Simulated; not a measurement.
# GaH+ (quartet): one geometry, many settings

Aim: run GaH+ (quartet) at one geometry under a spread of methods and options, and see what each costs and gives.

Computed with an electronic-structure code, Gaussian basis. Level: the settings change from run to run.

17 further runs of the same task are left out: 4 for a known fault of the program, 6 that didn't finish, 7 set aside as unsound or not needed. Runs told in other sessions of the task aren't counted.

## 1. The system

The geometry is a PBE0/def2-TZVP stationary point (not a proven minimum) of the parent state, kept for this charge and spin. No spin-orbit coupling is included. The filled d shell of Ga may be among the frozen orbitals whatever the setting's name suggests.

2 atoms, charge 1, spin multiplicity 4.

Atoms are counted from 1 here; the program's logs count them from 0.

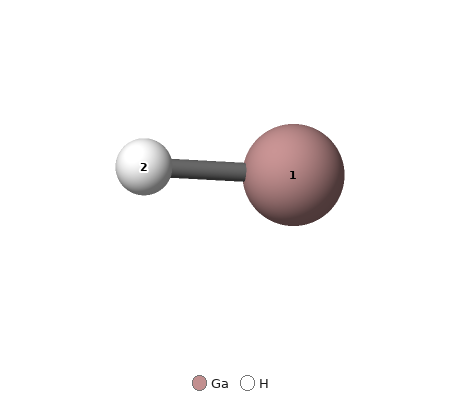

The structure; gallium pink, hydrogen white; atoms are numbered from 1 in the order of the file.

## 2. CASSCF(3,7)/aug-cc-pVDZ

Contents of in.yaml:

```yaml
crystal:
  periodic: [false, false, false]
  atoms:
    - {symbol: Ga, position_ang: [0.000000, 0.000000, 0.000000]}
    - {symbol: H, position_ang: [0.000000, 0.000000, 1.606800]}
basis:
  gaussian: {orbitals: aug-cc-pVDZ}
total_charge: 1
magnetization: {spin_polarized: false, initial_magnetization: 3}
correlation: {active_space: {window: {electrons: 3, orbitals: 7}, states: [{multiplicity: 4, weights: [1, 1, 1]}], root: 0}}
output: {forces: true}
```

Command:

```console
dft run in.yaml --threads 1 --pin off --events-out ev --progress --plain --max-ram 2393MiB
```

What it wrote:

```text
Functional definition: HF
  name "HF"
  cite "Fock, Z. Phys. 61, 126 (1930) doi:10.1007/BF01340294"
  parent pbe
  exchange = exact_x
  correlation = 0
787 factors; integrals over basis functions are off by at most 2.6e-7 eV
mean field evaluation 1: about -52334.6487 eV, gradient 6.5e0 eV
mean field evaluation 2: about -52334.6495 eV, gradient 6.5e0 eV
mean field evaluation 4: about -52335.3165 eV, gradient 4.3e-1 eV
mean field evaluation 8: about -52335.3197 eV, gradient 2.7e-4 eV
mean field evaluation 16: about -52335.3197 eV, gradient 2.1e-6 eV
mean field -52335.31971420 eV, -1923.2875253429 hartree, gradient 1.8e-6 eV, S^2 3.750000; 2 other end points of the search recorded, 0 dependent functions left out
reference -52335.31971420 eV, -1923.2875253429 hartree; 17, 14 occupied and 28, 31 virtual orbitals, 787 factors
state -52335.36568465 eV, -1923.2892147261 hartree
state -52335.36568465 eV, -1923.2892147259 hartree
state -52330.40990150 eV, -1923.1070930542 hartree
the calculation of the forces begins
Total energy: -52335.36568465 eV, -1923.2892147261 hartree
Atom 0 at     0.000000     0.000000     0.000000 Å, force    -0.000000     0.000000    -3.986670 eV/Å
Atom 1 at     0.000000     0.000000     1.606800 Å, force     0.000000    -0.000000     3.986670 eV/Å
Dipole moment:    -0.000000    -0.000000     0.376229 e Å
```

Run time: 3 s. Hardware: 1 thread of Arm Neoverse V2, shared host.

From the report: 35 determinants; active occupations (of the averaged states) 1.00, 0.67, 0.66, 0.66, 0.00, 0.00, 0.00.

## 3. CASCI(3,6)/cc-pVDZ

Contents of in.yaml:

```yaml
crystal:
  periodic: [false, false, false]
  atoms:
    - {symbol: Ga, position_ang: [0.000000, 0.000000, 0.000000]}
    - {symbol: H, position_ang: [0.000000, 0.000000, 1.606800]}
basis:
  gaussian: {orbitals: cc-pVDZ}
total_charge: 1
magnetization: {spin_polarized: false, initial_magnetization: 3}
correlation: {active_space: {window: {electrons: 3, orbitals: 6}, fixed_orbitals: true}}
output: {forces: true}
```

Launched as before.

What it wrote:

```text
Functional definition: HF
  name "HF"
  cite "Fock, Z. Phys. 61, 126 (1930) doi:10.1007/BF01340294"
  parent pbe
  exchange = exact_x
  correlation = 0
366 factors; integrals over basis functions are off by at most 1.0e-3 eV
mean field evaluation 1: about -52334.5571 eV, gradient 6.9e0 eV
mean field evaluation 2: about -52334.5595 eV, gradient 6.9e0 eV
mean field evaluation 4: about -52335.2776 eV, gradient 3.5e-1 eV
mean field evaluation 8: about -52335.2783 eV, gradient 9.2e-5 eV
mean field evaluation 16: about -52335.2783 eV, gradient 8.9e-6 eV
mean field -52335.27830472 eV, -1923.2860035728 hartree, gradient 1.6e-6 eV, S^2 3.750000; 2 other end points of the search recorded, 0 dependent functions left out
reference -52335.27830472 eV, -1923.2860035728 hartree; 17, 14 occupied and 15, 18 virtual orbitals, 366 factors
state -52335.27865068 eV, -1923.2860162864 hartree
the calculation of the forces begins
Total energy: -52335.27865068 eV, -1923.2860162864 hartree
Atom 0 at     0.000000     0.000000     0.000000 Å, force    -0.000000    -0.000000    -4.049896 eV/Å
Atom 1 at     0.000000     0.000000     1.606800 Å, force    -0.000000     0.000000     4.049896 eV/Å
Dipole moment:    -0.000000     0.000000     0.407158 e Å
```

Wall time 0.39 s (1 thread of Arm Neoverse V2, shared host).

From the report: 6 determinants; active occupations 1.00, 1.00, 1.00, 0.00, 0.00, 0.00.

## 4. CASSCF(3,7)/aug-cc-pVDZ

Contents of in.yaml:

```yaml
crystal:
  periodic: [false, false, false]
  atoms:
    - {symbol: Ga, position_ang: [0.000000, 0.000000, 0.000000]}
    - {symbol: H, position_ang: [0.000000, 0.000000, 1.606800]}
basis:
  gaussian: {orbitals: aug-cc-pVDZ}
total_charge: 1
magnetization: {spin_polarized: false, initial_magnetization: 3}
correlation: {active_space: {window: {electrons: 3, orbitals: 7}}}
```

The command is unchanged.

What it wrote:

```text
Functional definition: HF
  name "HF"
  cite "Fock, Z. Phys. 61, 126 (1930) doi:10.1007/BF01340294"
  parent pbe
  exchange = exact_x
  correlation = 0
493 factors; integrals over basis functions are off by at most 6.5e-4 eV
mean field evaluation 1: about -52334.6486 eV, gradient 6.5e0 eV
mean field evaluation 2: about -52334.6495 eV, gradient 6.5e0 eV
mean field evaluation 4: about -52335.3166 eV, gradient 4.3e-1 eV
mean field evaluation 8: about -52335.3197 eV, gradient 1.8e-4 eV
mean field evaluation 16: about -52335.3197 eV, gradient 8.6e-6 eV
mean field -52335.31966380 eV, -1923.2875234909 hartree, gradient 5.7e-7 eV, S^2 3.750000; 2 other end points of the search recorded, 0 dependent functions left out
reference -52335.31966380 eV, -1923.2875234909 hartree; 17, 14 occupied and 28, 31 virtual orbitals, 493 factors
state -52335.43159897 eV, -1923.2916370324 hartree
Total energy: -52335.43159897 eV, -1923.2916370324 hartree
```

It took 2.5 s on 1 thread of Arm Neoverse V2, shared host.

From the report: 35 determinants; active occupations 1.00, 1.00, 1.00, 0.00, 0.00, 0.00, 0.00.

## 5. MRCISD+Q(3,7)/6-31G*

Contents of in.yaml:

```yaml
crystal:
  periodic: [false, false, false]
  atoms:
    - {symbol: Ga, position_ang: [0.000000, 0.000000, 0.000000]}
    - {symbol: H, position_ang: [0.000000, 0.000000, 1.606800]}
basis:
  gaussian: {orbitals: "6-31G*"}
total_charge: 1
magnetization: {spin_polarized: false, initial_magnetization: 3}
correlation: {method: fic_mrcisd_q, electrons: outside_noble_gas, active_space: {window: {electrons: 3, orbitals: 7}}}
accuracy: high
```

Same command.

What it wrote:

```text
Functional definition: HF
  name "HF"
  cite "Fock, Z. Phys. 61, 126 (1930) doi:10.1007/BF01340294"
  parent pbe
  exchange = exact_x
  correlation = 0
556 factors; integrals over basis functions are off by at most 3.0e-9 eV
mean field evaluation 1: about -52327.6961 eV, gradient 7.0e0 eV
mean field evaluation 2: about -52327.7210 eV, gradient 7.1e0 eV
mean field evaluation 4: about -52328.4272 eV, gradient 3.7e-1 eV
mean field evaluation 8: about -52328.4277 eV, gradient 1.1e-4 eV
mean field evaluation 16: about -52328.4129 eV, gradient 3.2e-1 eV
mean field -52328.42767418 eV, -1923.0342475440 hartree, gradient 4.1e-8 eV, S^2 3.750000; 2 other end points of the search recorded, 0 dependent functions left out
reference -52328.42767418 eV, -1923.0342475440 hartree; 17, 14 occupied and 20, 23 virtual orbitals, 556 factors
state -52328.53139337 eV, -1923.0380591538 hartree
contracted CI cycle   1: correlation 0.00000000 eV, 0.0000000000 hartree, residual 1.42e0 eV
contracted CI cycle   2: correlation -0.04944333 eV, -0.0018170088 hartree, residual 2.55e-1 eV
contracted CI cycle   3: correlation -0.05120534 eV, -0.0018817616 hartree, residual 4.43e-2 eV
contracted CI cycle   4: correlation -0.05125182 eV, -0.0018834697 hartree, residual 7.66e-3 eV
contracted CI cycle   5: correlation -0.05125331 eV, -0.0018835245 hartree, residual 1.53e-3 eV
contracted CI cycle   6: correlation -0.05125337 eV, -0.0018835265 hartree, residual 2.91e-4 eV
contracted CI cycle   7: correlation -0.05125337 eV, -0.0018835266 hartree, residual 5.62e-5 eV
contracted CI cycle   8: correlation -0.05125337 eV, -0.0018835266 hartree, residual 9.41e-6 eV
state -52328.53139337 eV, -1923.0380591538 hartree; corrected -52328.58272252 eV, -1923.0399454654 hartree
state -52328.51185942 eV, -1923.0373412945 hartree
contracted CI cycle   1: correlation 0.00000000 eV, 0.0000000000 hartree, residual 1.45e0 eV
contracted CI cycle   2: correlation -0.06369033 eV, -0.0023405763 hartree, residual 5.12e-1 eV
contracted CI cycle   3: correlation -0.07050524 eV, -0.0025910196 hartree, residual 1.20e-1 eV
contracted CI cycle   4: correlation -0.07086519 eV, -0.0026042476 hartree, residual 3.45e-2 eV
contracted CI cycle   5: correlation -0.07089213 eV, -0.0026052376 hartree, residual 8.07e-3 eV
contracted CI cycle   6: correlation -0.07089325 eV, -0.0026052789 hartree, residual 1.61e-3 eV
contracted CI cycle   7: correlation -0.07089330 eV, -0.0026052808 hartree, residual 3.22e-4 eV
contracted CI cycle   8: correlation -0.07089330 eV, -0.0026052808 hartree, residual 5.90e-5 eV
contracted CI cycle   9: correlation -0.07089330 eV, -0.0026052808 hartree, residual 1.28e-5 eV
state -52328.51185942 eV, -1923.0373412945 hartree; corrected -52328.58294772 eV, -1923.0399537414 hartree
state -52328.51185942 eV, -1923.0373412945 hartree; corrected -52328.58294772 eV, -1923.0399537414 hartree
the orbitals are reached from a further start. From the first start the search ends at -52328.53139337 eV, -1923.0380591538 hartree
WARN: the results are in doubt because another end's mean lies 0.020 eV lower, and its corrected mean 0.000 eV higher
Total energy: -52328.58294772 eV, -1923.0399537414 hartree
In doubt: another end's mean lies 0.020 eV lower, and its corrected mean 0.000 eV higher
```

Wall time 4.1 s (1 thread of Arm Neoverse V2, shared host).

From the report: 20 determinants; active occupations 1.00, 1.00, 1.00, 0.00, 0.00, 0.00, 0.00. The program marks this result as in doubt; its last lines say why.

## 6. BCCD on ROHF/cc-pVDZ

Contents of in.yaml:

```yaml
crystal:
  periodic: [false, false, false]
  atoms:
    - {symbol: Ga, position_ang: [0.000000, 0.000000, 0.000000]}
    - {symbol: H, position_ang: [0.000000, 0.000000, 1.606800]}
basis:
  gaussian: {orbitals: cc-pVDZ}
total_charge: 1
magnetization: {spin_polarized: false, initial_magnetization: 3}
correlation: {method: bccd, electrons: outside_noble_gas}
output: {forces: true}
```

Same command.

What it wrote:

```text
Functional definition: HF
  name "HF"
  cite "Fock, Z. Phys. 61, 126 (1930) doi:10.1007/BF01340294"
  parent pbe
  exchange = exact_x
  correlation = 0
366 factors; integrals over basis functions are off by at most 1.0e-3 eV
mean field evaluation 1: about -52334.5571 eV, gradient 6.9e0 eV
mean field evaluation 2: about -52334.5595 eV, gradient 6.9e0 eV
mean field evaluation 4: about -52335.2776 eV, gradient 3.5e-1 eV
mean field evaluation 8: about -52335.2783 eV, gradient 9.2e-5 eV
mean field evaluation 16: about -52334.5905 eV, gradient 5.9e0 eV
mean field evaluation 32: about -52335.2783 eV, gradient 2.5e-3 eV
mean field -52335.27830472 eV, -1923.2860035728 hartree, gradient 1.6e-6 eV, S^2 3.750000; 2 other end points of the search recorded, 0 dependent functions left out
14 core orbitals not correlated: weight in the atoms' cores, before any rotation towards them, 0.996 or more for the frozen orbitals, at most 0.004 for the correlated occupied ones
reference -52335.27830472 eV, -1923.2860035728 hartree; 3, 0 occupied and 15, 18 virtual orbitals, 366 factors
second order -0.11948806 eV of doubles, -0.00000475 eV of singles
cycle   1  -0.16229927 eV  change   -4.3e-2 eV  update   2.0e-2
cycle   2  -0.18918154 eV  change   -2.7e-2 eV  update   8.7e-3
cycle   3  -0.18917625 eV  change    5.3e-6 eV  update   1.2e-3
cycle   4  -0.18926282 eV  change   -8.7e-5 eV  update   1.7e-4
cycle   5  -0.18923708 eV  change    2.6e-5 eV  update   2.4e-5
cycle   6  -0.18924491 eV  change   -7.8e-6 eV  update   4.7e-6
cycle   7  -0.18924292 eV  change    2.0e-6 eV  update   9.1e-7
the calculation of the forces begins
Total energy: -52335.46754764 eV, -1923.2929581217 hartree
Atom 0 at     0.000000     0.000000     0.000000 Å, force     0.000000     0.000000    -3.997652 eV/Å
Atom 1 at     0.000000     0.000000     1.606800 Å, force     0.000000    -0.000000     3.997652 eV/Å
Dipole moment:    -0.000000     0.000000     0.407703 e Å
```

It took 0.63 s on 1 thread of Arm Neoverse V2, shared host.

From the report: correlation -0.1892 eV; largest double amplitude 0.05.

[end of part 1 of 2]
